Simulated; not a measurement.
# H₂O (triplet): trial inputs and their diagnosis at distance H1–H2 along a hydrogen transfer = 0.693 Å

2 inputs are run for H₂O (triplet) as typed; the log has to tell whether the result can be used and what must change.

Program: an electronic-structure code, Gaussian basis. Level of theory: the settings change from run to run. These are calculated values, not measurements.

4 further runs of the same task are left out: 4 that didn't finish.

**1. The geometry**

The geometry derives from fragments relaxed apart (PBE0/def2-TZVP) and kept rigid, so it is no stationary point. A hydrogen atom is moved between rigid fragments.

3 atoms, charge 0, spin multiplicity 3.

Atoms are counted from 1 here; the program's logs count them from 0.

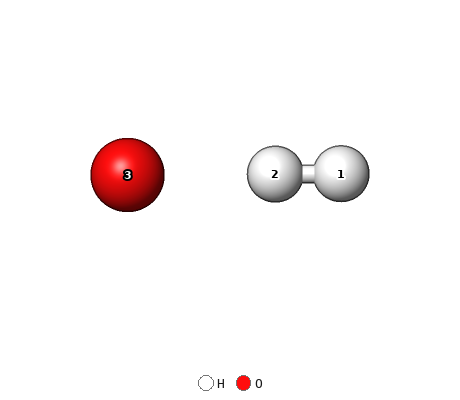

The structure; hydrogen white, oxygen red; atoms are numbered from 1 in the order of the file.

**2. Input 1**

in.yaml reads:

```yaml
crystal:
  periodic: [false, false, false]
  atoms:
    - {symbol: H, position_ang: [0.000000, 0.000000, -0.980667]}
    - {symbol: H, position_ang: [0.000000, 0.000000, -0.287667]}
    - {symbol: O, position_ang: [0.000000, 0.000000, 1.268333]}
basis:
  gaussian: {orbitals: 6-31G, fitting: {mean_field: def2-universal-jkfit}}
magnetization: {spin_polarized: false, initial_magnetization: 2}
correlation: {method: sc_nevpt2, electrons: all, active_space: {window: {electrons: 2, orbitals: 7}}}
output: {forces: true}
```

Run with:

```bash
dft run in.yaml --threads 1 --pin off --events-out ev --progress --plain --max-ram 2393MiB
```

What it wrote:

```text
Functional definition: HF
  name "HF"
  cite "Fock, Z. Phys. 61, 126 (1930) doi:10.1007/BF01340294"
  parent pbe
  exchange = exact_x
  correlation = 0
113 factors; integrals over basis functions are off by at most 3.9e-2 eV
mean field evaluation 1: about -2063.4614 eV, gradient 9.5e0 eV
mean field evaluation 2: about -2064.6683 eV, gradient 3.8e0 eV
mean field evaluation 4: about -2064.7982 eV, gradient 4.2e-1 eV
mean field evaluation 8: about -2064.6785 eV, gradient 5.3e0 eV
mean field evaluation 16: about -2064.5168 eV, gradient 3.4e-1 eV
mean field evaluation 32: about -2064.7629 eV, gradient 6.8e-1 eV
mean field -2064.79913363 eV, -75.8799685897 hartree, gradient 2.9e-6 eV, S^2 2.000000; 9 other end points of the search recorded, 0 dependent functions left out
reference -2064.79913363 eV, -75.8799685897 hartree; 6, 4 occupied and 7, 9 virtual orbitals, 113 factors
state -2064.91127024 eV, -75.8840895342 hartree
state -2064.91127024 eV, -75.8840895342 hartree; corrected -2066.71955757 eV, -75.9505428679 hartree
WARN: 3 active orbitals are nearly empty or full. The corrections depend on them more than the energy does, and are more stable in an active space without them
the calculation of the forces begins
Error: an active orbital is full or empty, and SC-NEVPT2 has no forces then: leave it out of the active space
```

Wall time 0.33 s (1 thread of Arm Neoverse V1, shared host).

Diagnosis: The run stopped with an error. It says: «an active orbital is full or empty, and SC-NEVPT2 has no forces then: leave it out of the active space». Cure: drop the forces, or choose an active space whose orbitals are all partly filled.

**3. Input 2**

in.yaml reads:

```yaml
crystal:
  periodic: [false, false, false]
  atoms:
    - {symbol: H, position_ang: [0.000000, 0.000000, -1.853166]}
    - {symbol: H, position_ang: [0.000000, 0.000000, -0.543604]}
    - {symbol: O, position_ang: [0.000000, 0.000000, 2.396769]}
basis:
  gaussian: {orbitals: def2-mTZVP}
magnetization: {spin_polarized: false, initial_magnetization: 2}
correlation: {method: fic_nevpt4_sd, electrons: all, active_space: {window: {electrons: 2, orbitals: 3}}}
```

The command is unchanged.

What it wrote, cut to the lines that bear on the results:

```text
Functional definition: HF
  name "HF"
  cite "Fock, Z. Phys. 61, 126 (1930) doi:10.1007/BF01340294"
  parent pbe
[...]
284 factors; integrals over basis functions are off by at most 3.1e-4 eV
[...]
mean field -2063.84545478 eV, -75.8449215383 hartree, gradient 2.0e-6 eV, S^2 2.000000; 8 other end points of the search recorded, 0 dependent functions left out
reference -2063.84545478 eV, -75.8449215383 hartree; 6, 4 occupied and 24, 26 virtual orbitals, 284 factors
state -2063.84545478 eV, -75.8449215383 hartree
state -2063.84545478 eV, -75.8449215383 hartree; corrected -2069.06862940 eV, -76.0368696654 hartree
WARN: 1 active orbitals are nearly empty or full. The corrections depend on them more than the energy does, and are more stable in an active space without them
Total energy: -2069.06862940 eV, -76.0368696654 hartree
```

Wall time 0.72 s (1 thread of Arm Neoverse V1, shared host).

**Diagnosis.** The run converged, which proves nothing about the input. The coordinates are scaled by the bohr-ångström factor. The shortest distance is 1.31 Å, against 0.69 Å in the geometry of step 1. Its energy belongs to another geometry. Cure: restore the coordinates in ångström.

**4. Summary**

```
input                       level                ended                                                                                                   cause    time
    1           NEVPT2(2,7)/6-31G  stopped by an error  an active orbital is full or empty, and SC-NEVPT2 has no forces then: leave it out of the active space  0.33 s
    2  NEVPT4(SD)(2,3)/def2-mTZVP            converged                                                  the coordinates are scaled by the bohr-ångström factor  0.72 s
```

1 stopped by an error, 1 converged. The input that converges on a wrong geometry or spin is the dangerous one: no error points at it, so geometry and ⟨S²⟩ have to be checked.
